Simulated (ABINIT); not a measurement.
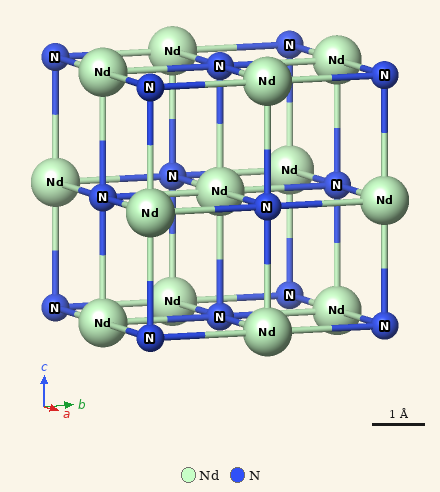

Figure 1. The structure (ball-and-stick view of the cell 4 times as large as that of the calculation, set on its symmetry axes, seen slightly off an axis). An atom can appear more than once, as a periodic image. Near neighbours in the periodic cell (some may lie outside the picture): Nd has 6 N at 2.47 Å; N has 6 Nd at 2.47 Å.

**Phonon calculation of NdN (part 1 of 3)**

NdN (Fm-3m, 2 atoms in the cell), computed with Kohn-Sham DFT of a periodic cell, LDA, JTH PAW LDA v2.0, spin-polarised (ABINIT 10.8.3).

The structure derives from an entry of the Crystallography Open Database.

Input
```
# Datasets
ndtset 2

# Pseudopotentials
pp_dirpath "./"
pseudos "Nd.LDA_PW-JTH.xml, N.LDA_PW-JTH.xml"

# Structure
acell 3*1.0
rprim
     0.0000000000     4.6681648777     4.6681648777
     4.6681648777     0.0000000000     4.6681648777
     4.6681648777     4.6681648777     0.0000000000
ntypat 2
znucl 60 7
natom 2
typat 1 2
chkprim 0
chksymtnons 0
tolsym 1.0e-6
xred
            1/2            1/2            1/2
            0.0            0.0            0.0

# Plane-wave basis
ecut 707.496042 eV
pawecutdg 48.0
ecutsm 0.5

# k points
ngkpt 4 4 4
nshiftk 4
shiftk
     0.5000000000     0.5000000000     0.5000000000
     0.5000000000     0.0000000000     0.0000000000
     0.0000000000     0.5000000000     0.0000000000
     0.0000000000     0.0000000000     0.5000000000

# Exchange and correlation
ixc 7

# Bands and occupations
nband 22
occopt 3
tsmear 0.00183747

# Spin
nsppol 2
spinat
     0.0000000000     0.0000000000     3.0000000000
     0.0000000000     0.0000000000     0.0000000000

# SCF cycle
nstep 80

# Output
prteig 0
prtebands 0
prtwf 0
prtden 0
prtpot 0

# Dataset 1: ground state
kptopt1 1
tolvrs1 1.0e-11
prtwf1 1
tolwfr1 1.0e-14
nbdbuf1 4
nline1 6

# Dataset 2: response at q = 0 to atomic displacements
rfphon2 1
rfatpol2 1 2
rfdir2 1 1 1
getwfk2 1
kptopt2 2
nqpt2 1
qpt2 0.0 0.0 0.0
tolvrs2 1.0e-9
```

File mrgddb.in
```
merged_DDB
NdN
2
runo_DS1_DDB
runo_DS2_DDB
```

File anaddb.abi
```
ddb_filepath "merged_DDB"
output_file "anaddb.abo"
outdata_prefix "ana"
asr 1
chneut 0
dipdip 0
dieflag 0
enunit 0
eivec 1
nph1l 1
qph1l 0.0 0.0 0.0 1.0
```

Run as:
```bash
abinit run.abi > log 2>&1
mrgddb < mrgddb.in > mrgddb.log 2>&1
anaddb anaddb.abi > anaddb.log 2>&1
```

What the program printed
```
.Version 10.8.3 of ABINIT
 DATASET    1 : space group Fm -3 m (#225); Bravais cF (face-center cubic)
================================================================================
 Values of the parameters that define the memory need for DATASET  1.
     intxc =       0    ionmov =       0      iscf =      17    lmnmax =      32
     lnmax =       8     mgfft =      32  mpssoang =       4    mqgrid =    3001
     natom =       2  nloc_mem =       2    nspden =       2   nspinor =       1
    nsppol =       2      nsym =      48    n1xccc =       1    ntypat =       2
    occopt =       3   xclevel =       1
       mpw =        1300          nfft =       32768          nkpt =          10
 PAW method is used; the additional fine FFT grid is defined by:
   mgfftf=        45    nfftf =     91125
================================================================================
================================================================================

 DATASET    2 : space group Fm -3 m (#225); Bravais cF (face-center cubic)
================================================================================
 Values of the parameters that define the memory need for DATASET  2 (RF).
     intxc =       0      iscf =       7    lmnmax =      32     lnmax =       8
     mgfft =      32  mpssoang =       4    mqgrid =    3001     natom =       2
  nloc_mem =       2    nspden =       2   nspinor =       1    nsppol =       2
      nsym =      48    n1xccc =       1    ntypat =       2    occopt =       3
   xclevel =       1
      nfft =       32768          nkpt =         128
================================================================================
================================================================================

--------------------------------------------------------------------------------
------------- Echo of variables that govern the present computation ------------
--------------------------------------------------------------------------------
 -outvars: echo values of preprocessed input variables --------
            acell      1.0000000000E+00  1.0000000000E+00  1.0000000000E+00 Bohr
              amu      1.44240000E+02  1.40067400E+01
          chkprim           0
      chksymtnons           0
             ecut      2.60000000E+01 Hartree
           ecutsm      5.00000000E-01 Hartree
           getwfk1          0
           getwfk2          1
             iscf1         17
             iscf2          7
              ixc           7
           jdtset        1    2
                       outvar_i_n : Printing only first  50 k-points.
           kptopt1          1
           kptopt2          2
         kptrlatt        4   -4    4     -4    4    4     -4   -4    4
          kptrlen      3.73453190E+01
            natom           2
            nband1         22
            nband2         22
           nbdbuf1          4
           nbdbuf2          2
           ndtset           2
            ngfft          32      32      32
          ngfftdg          45      45      45
             nkpt1         10
             nkpt2        128
            nline1          6
            nline2          4
             nqpt1          0
             nqpt2          1
           nspden           2
           nsppol           2
            nstep          80
             nsym          48
           ntypat           2
                       prtocc : prtvol=0, do not print more k-points.
                       1.000000  1.000000  1.000000  1.000000  1.000000  1.000000
                       1.000000  1.000000  1.000000  1.000000  0.000000  0.000000
                       0.000000  0.000000  0.000000  0.000000  0.000000  0.000000
                       0.000000  0.000000  0.000000  0.000000
                       1.000000  1.000000  1.000000  1.000000  1.000000  1.000000
                       1.000000  1.000000  1.000000  1.000000  0.000000  0.000000
                       0.000000  0.000000  0.000000  0.000000  0.000000  0.000000
                       0.000000  0.000000  0.000000  0.000000
                       1.000000  1.000000  1.000000  1.000000  1.000000  1.000000
                       1.000000  1.000000  1.000000  1.000000  0.000000  0.000000
                       0.000000  0.000000  0.000000  0.000000  0.000000  0.000000
                       0.000000  0.000000  0.000000  0.000000
                       1.000000  1.000000  1.000000  1.000000  1.000000  1.000000
                       1.000000  1.000000  1.000000  1.000000  0.000000  0.000000
                       0.000000  0.000000  0.000000  0.000000  0.000000  0.000000
                       0.000000  0.000000  0.000000  0.000000
                       1.000000  1.000000  1.000000  1.000000  1.000000  1.000000
                       1.000000  1.000000  1.000000  1.000000  0.000000  0.000000
                       0.000000  0.000000  0.000000  0.000000  0.000000  0.000000
                       0.000000  0.000000  0.000000  0.000000
                       1.000000  1.000000  1.000000  1.000000  1.000000  1.000000
                       1.000000  1.000000  1.000000  1.000000  0.000000  0.000000
                       0.000000  0.000000  0.000000  0.000000  0.000000  0.000000
                       0.000000  0.000000  0.000000  0.000000
                       1.000000  1.000000  1.000000  1.000000  1.000000  1.000000
                       1.000000  1.000000  1.000000  1.000000  0.000000  0.000000
                       0.000000  0.000000  0.000000  0.000000  0.000000  0.000000
                       0.000000  0.000000  0.000000  0.000000
                       1.000000  1.000000  1.000000  1.000000  1.000000  1.000000
                       1.000000  1.000000  1.000000  1.000000  0.000000  0.000000
                       0.000000  0.000000  0.000000  0.000000  0.000000  0.000000
                       0.000000  0.000000  0.000000  0.000000
                       1.000000  1.000000  1.000000  1.000000  1.000000  1.000000
                       1.000000  1.000000  1.000000  1.000000  0.000000  0.000000
                       0.000000  0.000000  0.000000  0.000000  0.000000  0.000000
                       0.000000  0.000000  0.000000  0.000000
                       1.000000  1.000000  1.000000  1.000000  1.000000  1.000000
                       1.000000  1.000000  1.000000  1.000000  0.000000  0.000000
                       0.000000  0.000000  0.000000  0.000000  0.000000  0.000000
                       0.000000  0.000000  0.000000  0.000000
                       1.000000  1.000000  1.000000  1.000000  1.000000  1.000000
                       1.000000  1.000000  1.000000  1.000000  0.000000  0.000000
                       0.000000  0.000000  0.000000  0.000000  0.000000  0.000000
                       0.000000  0.000000  0.000000  0.000000
                       1.000000  1.000000  1.000000  1.000000  1.000000  1.000000
                       1.000000  1.000000  1.000000  1.000000  0.000000  0.000000
                       0.000000  0.000000  0.000000  0.000000  0.000000  0.000000
                       0.000000  0.000000  0.000000  0.000000
                       1.000000  1.000000  1.000000  1.000000  1.000000  1.000000
                       1.000000  1.000000  1.000000  1.000000  0.000000  0.000000
                       0.000000  0.000000  0.000000  0.000000  0.000000  0.000000
                       0.000000  0.000000  0.000000  0.000000
                       1.000000  1.000000  1.000000  1.000000  1.000000  1.000000
                       1.000000  1.000000  1.000000  1.000000  0.000000  0.000000
                       0.000000  0.000000  0.000000  0.000000  0.000000  0.000000
                       0.000000  0.000000  0.000000  0.000000
                       1.000000  1.000000  1.000000  1.000000  1.000000  1.000000
                       1.000000  1.000000  1.000000  1.000000  0.000000  0.000000
                       0.000000  0.000000  0.000000  0.000000  0.000000  0.000000
                       0.000000  0.000000  0.000000  0.000000
                       1.000000  1.000000  1.000000  1.000000  1.000000  1.000000
                       1.000000  1.000000  1.000000  1.000000  0.000000  0.000000
                       0.000000  0.000000  0.000000  0.000000  0.000000  0.000000
                       0.000000  0.000000  0.000000  0.000000
                       1.000000  1.000000  1.000000  1.000000  1.000000  1.000000
                       1.000000  1.000000  1.000000  1.000000  0.000000  0.000000
                       0.000000  0.000000  0.000000  0.000000  0.000000  0.000000
                       0.000000  0.000000  0.000000  0.000000
                       1.000000  1.000000  1.000000  1.000000  1.000000  1.000000
                       1.000000  1.000000  1.000000  1.000000  0.000000  0.000000
                       0.000000  0.000000  0.000000  0.000000  0.000000  0.000000
                       0.000000  0.000000  0.000000  0.000000
                       1.000000  1.000000  1.000000  1.000000  1.000000  1.000000
                       1.000000  1.000000  1.000000  1.000000  0.000000  0.000000
                       0.000000  0.000000  0.000000  0.000000  0.000000  0.000000
                       0.000000  0.000000  0.000000  0.000000
                       1.000000  1.000000  1.000000  1.000000  1.000000  1.000000
                       1.000000  1.000000  1.000000  1.000000  0.000000  0.000000
                       0.000000  0.000000  0.000000  0.000000  0.000000  0.000000
                       0.000000  0.000000  0.000000  0.000000
                       1.000000  1.000000  1.000000  1.000000  1.000000  1.000000
                       1.000000  1.000000  1.000000  1.000000  0.000000  0.000000
                       0.000000  0.000000  0.000000  0.000000  0.000000  0.000000
                       0.000000  0.000000  0.000000  0.000000
                       1.000000  1.000000  1.000000  1.000000  1.000000  1.000000
                       1.000000  1.000000  1.000000  1.000000  0.000000  0.000000
                       0.000000  0.000000  0.000000  0.000000  0.000000  0.000000
                       0.000000  0.000000  0.000000  0.000000
                       1.000000  1.000000  1.000000  1.000000  1.000000  1.000000
                       1.000000  1.000000  1.000000  1.000000  0.000000  0.000000
                       0.000000  0.000000  0.000000  0.000000  0.000000  0.000000
                       0.000000  0.000000  0.000000  0.000000
                       1.000000  1.000000  1.000000  1.000000  1.000000  1.000000
                       1.000000  1.000000  1.000000  1.000000  0.000000  0.000000
                       0.000000  0.000000  0.000000  0.000000  0.000000  0.000000
                       0.000000  0.000000  0.000000  0.000000
                       1.000000  1.000000  1.000000  1.000000  1.000000  1.000000
                       1.000000  1.000000  1.000000  1.000000  0.000000  0.000000
                       0.000000  0.000000  0.000000  0.000000  0.000000  0.000000
                       0.000000  0.000000  0.000000  0.000000
                       1.000000  1.000000  1.000000  1.000000  1.000000  1.000000
                       1.000000  1.000000  1.000000  1.000000  0.000000  0.000000
                       0.000000  0.000000  0.000000  0.000000  0.000000  0.000000
                       0.000000  0.000000  0.000000  0.000000
                       1.000000  1.000000  1.000000  1.000000  1.000000  1.000000
                       1.000000  1.000000  1.000000  1.000000  0.000000  0.000000
                       0.000000  0.000000  0.000000  0.000000  0.000000  0.000000
                       0.000000  0.000000  0.000000  0.000000
                       1.000000  1.000000  1.000000  1.000000  1.000000  1.000000
                       1.000000  1.000000  1.000000  1.000000  0.000000  0.000000
                       0.000000  0.000000  0.000000  0.000000  0.000000  0.000000
                       0.000000  0.000000  0.000000  0.000000
                       1.000000  1.000000  1.000000  1.000000  1.000000  1.000000
                       1.000000  1.000000  1.000000  1.000000  0.000000  0.000000
                       0.000000  0.000000  0.000000  0.000000  0.000000  0.000000
                       0.000000  0.000000  0.000000  0.000000
                       1.000000  1.000000  1.000000  1.000000  1.000000  1.000000
                       1.000000  1.000000  1.000000  1.000000  0.000000  0.000000
                       0.000000  0.000000  0.000000  0.000000  0.000000  0.000000
                       0.000000  0.000000  0.000000  0.000000
                       1.000000  1.000000  1.000000  1.000000  1.000000  1.000000
                       1.000000  1.000000  1.000000  1.000000  0.000000  0.000000
                       0.000000  0.000000  0.000000  0.000000  0.000000  0.000000
                       0.000000  0.000000  0.000000  0.000000
                       1.000000  1.000000  1.000000  1.000000  1.000000  1.000000
                       1.000000  1.000000  1.000000  1.000000  0.000000  0.000000
                       0.000000  0.000000  0.000000  0.000000  0.000000  0.000000
                       0.000000  0.000000  0.000000  0.000000
                       1.000000  1.000000  1.000000  1.000000  1.000000  1.000000
                       1.000000  1.000000  1.000000  1.000000  0.000000  0.000000
                       0.000000  0.000000  0.000000  0.000000  0.000000  0.000000
                       0.000000  0.000000  0.000000  0.000000
                       1.000000  1.000000  1.000000  1.000000  1.000000  1.000000
                       1.000000  1.000000  1.000000  1.000000  0.000000  0.000000
                       0.000000  0.000000  0.000000  0.000000  0.000000  0.000000
                       0.000000  0.000000  0.000000  0.000000
                       1.000000  1.000000  1.000000  1.000000  1.000000  1.000000
                       1.000000  1.000000  1.000000  1.000000  0.000000  0.000000
                       0.000000  0.000000  0.000000  0.000000  0.000000  0.000000
                       0.000000  0.000000  0.000000  0.000000
                       1.000000  1.000000  1.000000  1.000000  1.000000  1.000000
                       1.000000  1.000000  1.000000  1.000000  0.000000  0.000000
                       0.000000  0.000000  0.000000  0.000000  0.000000  0.000000
                       0.000000  0.000000  0.000000  0.000000
                       1.000000  1.000000  1.000000  1.000000  1.000000  1.000000
                       1.000000  1.000000  1.000000  1.000000  0.000000  0.000000
                       0.000000  0.000000  0.000000  0.000000  0.000000  0.000000
                       0.000000  0.000000  0.000000  0.000000
                       1.000000  1.000000  1.000000  1.000000  1.000000  1.000000
                       1.000000  1.000000  1.000000  1.000000  0.000000  0.000000
                       0.000000  0.000000  0.000000  0.000000  0.000000  0.000000
                       0.000000  0.000000  0.000000  0.000000
                       1.000000  1.000000  1.000000  1.000000  1.000000  1.000000
                       1.000000  1.000000  1.000000  1.000000  0.000000  0.000000
                       0.000000  0.000000  0.000000  0.000000  0.000000  0.000000
                       0.000000  0.000000  0.000000  0.000000
                       1.000000  1.000000  1.000000  1.000000  1.000000  1.000000
                       1.000000  1.000000  1.000000  1.000000  0.000000  0.000000
                       0.000000  0.000000  0.000000  0.000000  0.000000  0.000000
                       0.000000  0.000000  0.000000  0.000000
                       1.000000  1.000000  1.000000  1.000000  1.000000  1.000000
                       1.000000  1.000000  1.000000  1.000000  0.000000  0.000000
                       0.000000  0.000000  0.000000  0.000000  0.000000  0.000000
                       0.000000  0.000000  0.000000  0.000000
```

Timing: the LDA phonon run behind this needed 6.9 min of wall time on one thread of Arm Neoverse V1. The host was shared, so the time is rough.
